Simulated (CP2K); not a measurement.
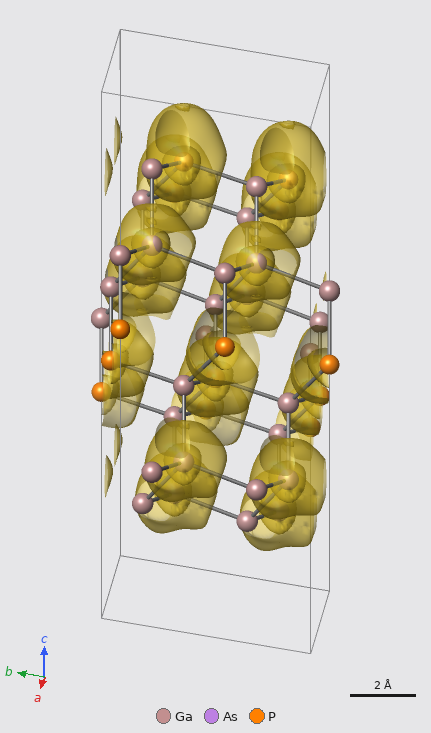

*Ga$_{2}$AsP (slab). Isosurface of the ELF at 0.65 (yellow), seen at an oblique angle. Only the valence region is drawn (cores and ρ < 0.01 e/Å³ removed). Sticks mark near contacts.*

Not relaxed (largest force 0.9 eV/Å).

These are results of Kohn-Sham DFT of a periodic cell, PBE, GTH-PBE with UZH-TZVP basis in CP2K 2026.2, not measurements.

```xyz
8
Lattice="3.9302 0.0000 0.0000 -1.9651 3.4037 0.0000 0.0000 0.0000 25.4756" Properties=species:S:1:pos:R:3 pbc="T T T"
Ga    0.0000    2.2691    7.5000
As    1.9651    1.1345    8.3514
Ga    1.9651    1.1345   10.8037
P     0.0000    0.0000   11.5583
Ga    0.0000    0.0000   13.9173
As    0.0000    2.2691   14.7687
Ga    0.0000    2.2691   17.2210
P     1.9651    1.1345   17.9756
```

> Identify the bonds, lone pairs and shells in this picture.

The surface consists of two regions on As in which the atom's valence shell and bonds are merged and two regions on P in which the atom's valence shell and bonds are merged, counted in one cell of 8 atoms. Counts are for one cell; the picture repeats the cell along the surface. Along the contacts the grid gives the following. Ga–P (2.36 Å): the ELF peaks at about 0.90 in the valence shell of P, 0.7 Å from its nucleus, and is about 0.70 at the midpoint. Ga–As (2.42 Å): the ELF is about 0.75 at the midpoint.

Timing: the CP2K run behind this took 1.9 min of wall time on 2 MPI ranks of Arm Neoverse V2. Launch command: `OMP_NUM_THREADS=1 mpirun -n 2 cp2k.psmp -i ga2asp_workfunction.inp -o ga2asp_workfunction.out`. The host was shared with other jobs.
